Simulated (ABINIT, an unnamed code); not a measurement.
# NaHO (R3m): G0W0 with ABINIT, start to end, part 3 of 3

Aim: the G0W0 gap of NaHO (R3m) on LDA, step by step.

ABINIT 10.8.3.22 (patched build); LDA and many-body steps on it, plane waves. Known limits of the many-body steps: not at the basis limit; coarse k mesh.

So far. Step 4 (Empty states on the mesh, 4×4×4 mesh, 63 bands): On this mesh the gap is 3.075 eV. Step 5 (Screening, 4×4×4 mesh, 59 bands, screening to 176.9 eV): Local fields lower ε∞ by 9 %. On a Γ-centred mesh this coarse the value itself is usually too large, while a short band sum pulls it down.

### Step 6. Self-energy, 4×4×4 mesh, 59 bands, screening to 176.9 eV

The self-energy is evaluated for the states that the input lists, and the levels follow from it, in one-shot runs by the linearised quasiparticle equation.

This step: G0W0 on LDA, plane waves, norm-conserving pseudopotentials.

run.abi

```
acell 3*1.0 Angstrom
rprim 
  1.905653384186 1.100229494321 2.540512334809
  -1.905653384186 1.100229494321 2.540512334809
  -0.000000000000 -2.200458988704 2.540512334782
ntypat 3
znucl 11 1 8
natom 3
typat 1 2 3
xred 
  0.014030000000 0.014030000000 0.014030000000
  0.613306000000 0.613306000000 0.613306000000
  0.485869000000 0.485869000000 0.485869000000
pp_dirpath "pseudos"
pseudos "Na.upf, H.upf, O.upf"
ecut 38
ngkpt 4 4 4
nshiftk 1
shiftk 0 0 0
kptopt 1
chksymbreak 0
istwfk *1
occopt 1
irdwfk 1
optdriver 4
nband 59
gwcalctyp 0
ecutsigx 38
symsigma 1
nkptgw 1
kptgw 
  0.0000000000 0.0000000000 0.0000000000
bdgw 
  7 11
ecuteps 6.5
irdscr 1
ppmodel 1
indata_prefix "in"
outdata_prefix "out"
tmpdata_prefix "tmp"
```

Started as:

```
$ abinit run.abi > log
```

Numbers of over 12 decimals in the logs are rounded to 6 here.

The log of the run:

```text
.Version 10.8.3.22 of ABINIT. v10.8.2 released Aug 2026.

 Symmetries : space group R3 m (#160); Bravais hR (rhombohedral)
[... echo of the input left out ...]
== DATASET  1 ==================================================================
-   mpi_nproc: 1, omp_nthreads: -1 (-1 if OMP is not activated)

--- !DatasetInfo
iteration_state: {dtset: 1, }
dimensions: {natom: 3, nkpt: 13, mband: 59, nsppol: 1, nspinor: 1, nspden: 1, mpw: 2428, }
cutoff_energies: {ecut:  38.0, pawecutdg:  -1.0, }
electrons: {nelect:   1.60000000E+01, charge:   0.00000000E+00, occopt:   1.00000000E+00, tsmear:   1.00000000E-02, }

 SIGMA: Calculation of the GW corrections

 Based on a program developped by R.W. Godby, V. Olevano, G. Onida, and L. Reining.
 Incorporated in ABINIT by V. Olevano, G.-M. Rignanese, and M. Torrent.
.Using double precision arithmetic ; gwpc =  8

[... cell and pseudopotentials left out ...]
--------------------------------------------------------------------------------

 ==== K-mesh for the wavefunctions ====
 Number of points in the irreducible wedge :    13
[... list of points left out ...]
 Together with  6 symmetry operations and time-reversal symmetry
 yields    64 points in the full Brillouin Zone.

 ==== Q-mesh for screening function ====
 Number of points in the irreducible wedge :    13
[... list of points left out ...]
 Together with  6 symmetry operations and time-reversal symmetry
 yields    64 points in the full Brillouin Zone.

 vcoul_init : cutoff-mode = AUXILIARY_FUNCTION
 q-points for optical limit:   1
     1)      0.000010    0.000020    0.000030
 setmesh: FFT mesh size selected  =    36x   36x   36
          total number of points  =        46656

 Number of electrons calculated from density =   16.0000; Expected =   16.0000
 average of density, n =  0.074186
 r_s =    1.4764
 omega_plasma =   26.2735 [eV]

 === KS Band Gaps ===
  >>>> For spin  1
   Minimum direct gap =   3.0749 [eV], located at k-point      :   0.0000  0.0000  0.0000
   Fundamental gap    =   3.0749 [eV], Top of valence bands at :   0.0000  0.0000  0.0000
                                       Bottom of conduction at :   0.0000  0.0000  0.0000
 SIGMA fundamental parameters:
 PLASMON POLE MODEL  1
 number of plane-waves for SigmaX                 2413
 number of plane-waves for SigmaC and W            161
 number of plane-waves for wavefunctions          2413
 number of bands                                    59
 number of independent spin polarizations            1
 number of spinorial components                      1
 number of k-points in IBZ                          13
 number of q-points in IBZ                          13
 number of symmetry operations                       6
 number of k-points in BZ                           64
 number of q-points in BZ                           64
 number of frequencies for dSigma/dE                 9
 frequency step for dSigma/dE [eV]                0.25
 number of omega for Sigma on real axis              0
 max omega for Sigma on real axis  [eV]           0.00
 zcut for avoiding poles [eV]                     0.10

 EPSILON^-1 parameters (SCR file):
 dimension of the eps^-1 matrix on file            161
 dimension of the eps^-1 matrix used               161
 number of plane-waves for wavefunctions          2413
 number of bands                                    59
 number of q-points in IBZ                          13
 number of frequencies                               2
 number of real frequencies                          1
 number of imag frequencies                          1

 matrix elements of self-energy operator (all in [eV])

 Perturbative Calculation

--- !SelfEnergy_ee
iteration_state: {dtset: 1, }
kpoint     : [   0.000,    0.000,    0.000, ]
spin       : 1
KS_gap     :    3.075
QP_gap     :    6.027
Delta_QP_KS:    2.952
data: !SigmaeeData |
     Band     E0 <VxcDFT>   SigX SigC(E0)      Z dSigC/dE  Sig(E)    E-E0       E
        7  -0.702 -18.927 -24.865   4.124   0.785  -0.274 -20.351  -1.424  -2.126
        8  -0.702 -18.927 -24.865   4.124   0.785  -0.274 -20.351  -1.424  -2.126
        9   2.373 -10.279  -5.721  -2.788   0.863  -0.158  -8.751   1.528   3.901
       10  12.151  -7.750  -2.331  -3.469   0.868  -0.152  -6.058   1.693  13.844
       11  12.151  -7.750  -2.331  -3.469   0.868  -0.152  -6.058   1.693  13.844

== END DATASET(S) ==============================================================
================================================================================

 -outvars: echo values of variables after computation  --------
           etotal      0.0000000000E+00
            nband          59
             nkpt          13
          spgroup         160
 [... the other variables as echoed above ...]

 Calculation completed.
```

This step gave:

| Property | Result |
| --- | --- |
| G0W0 gap on the points computed | 6.027 eV |
| starting gap on the mesh | 3.075 eV |
| k of the valence top | 0, 0, 0 |
| k of the conduction bottom | 0, 0, 0 |
| Z at the valence top | 0.785 |
| Z at the conduction bottom | 0.863 |
| least direct G0W0 gap on the computed points | 6.027 eV |

The gap on the mesh goes from 3.07 eV to 6.03 eV, a correction of +2.95 eV.

Limits: finite bands, cutoff and mesh; coarse k mesh. v1 is the top filled band, c1 the lowest empty one. Levels before and after the correction, in eV, zero at the valence-band top of each column:

```
           conduction bottom  valence top
Kohn-Sham               3.07         0.00
     G0W0               6.03         0.00
```

```
             level  energy (eV)
Kohn-Sham  Γ v2-v1        0.000
Kohn-Sham     Γ c1        3.075
Kohn-Sham  Γ c2-c3       12.854
     G0W0  Γ v2-v1        0.000
     G0W0     Γ c1        6.027
     G0W0  Γ c2-c3       15.970
```

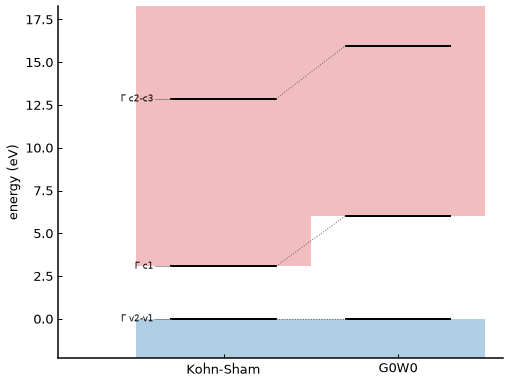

Levels before and after the correction. Shaded: valence and conduction bands.

### Step 8. Results

| Item | Value |
| --- | --- |
| LDA gap | 3.07 eV, direct |
| G0W0 gap on the mesh | 6.03 eV |
| GW settings | 4×4×4 mesh, 59 bands, screening to 176.9 eV, Godby-Needs plasmon pole |
| known limits | not at the basis limit; coarse k mesh |

G0W0 moves the gap on the mesh from 3.07 eV to 6.03 eV (+2.95 eV), with Z of 0.79 and 0.86 at the edges. Local fields lower the RPA ε∞ on this mesh from 2.61 to 2.37; a Γ-centred mesh this coarse tends to raise both, most where the direct gap is narrow, while a short band sum lowers them. Only 1 of the mesh's irreducible points was corrected, so a valley elsewhere could overtake. The dearest step here is «screening». Bands and cutoff are finite, so the gap is not at the basis limit. The miss can reach some tenths of an eV and take either sign; the mesh is an error of its own. In the G0W0 run levels were corrected at 1 k point alone, so a gap called «on the mesh» is the least over those, and an edge elsewhere would be missed. The 4×4×4 mesh is coarse for this cell, which bears on the long-range parts of exchange and screening.

[Paths, hosts, dates, memory and timing lines, banners, echoed tables and standing remarks are left out of the program output.]

[Logs are printed without paths, hosts, clocks, repeated set-up lines and the standing remarks that a program may print on its own settings, such as how far it seeks lower states.]

[Runs of the session that timed out or met a known fault of the program may be left out.]

[Hosts, paths, dates, database ids (printed as entryN), source tags and the programs' standing remarks are cut or masked in the printed files.]

[G0W0 gaps are taken among the corrected bands and points alone; a level outside them can change the order at an edge.]

[Where the unnamed code stands beside ABINIT at settings called matched, ABINIT's density can come from a denser mesh and the files from another edition; pairs whose starting gaps differed by over 0.03 eV were left out, so agreement reads better than it is.]
